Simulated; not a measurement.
# How the atoms sit in K₅Te₃

K₅Te₃ (space group I4/m, No. 87); a = 13.861 Å and c = 6.495 Å. The picture shows the structure after relaxing cell and atoms with PBE.

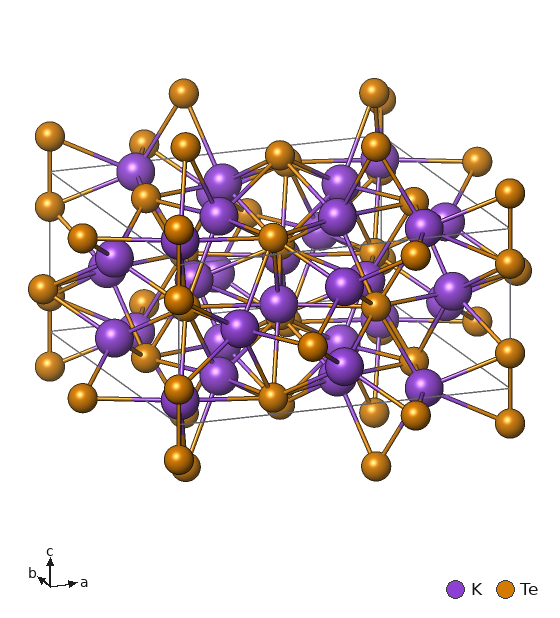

Thin lines mark the conventional cell. Atoms beyond the cell are drawn where they complete the neighbours of those inside.

Of the 20 K atoms in the cell, 4 have four Te neighbours, 3.45 Å away. The other 16 have six Te neighbours, 3.64–3.81 Å away. Taken together, the bonds run through the whole crystal in three dimensions.

With 4 formula units in a cell of 1247.9 Å³ the density is 3.08 g/cm³. The structure is taken as given: this run doesn't tell whether it is the form that the compound takes at room conditions.

The run (cell relaxation, PBE, K5Te3, 16 atoms, k-mesh 7×7×7, cutoff 420 eV) took 2.7 min on 4 threads of Arm Neoverse V2, shared host.
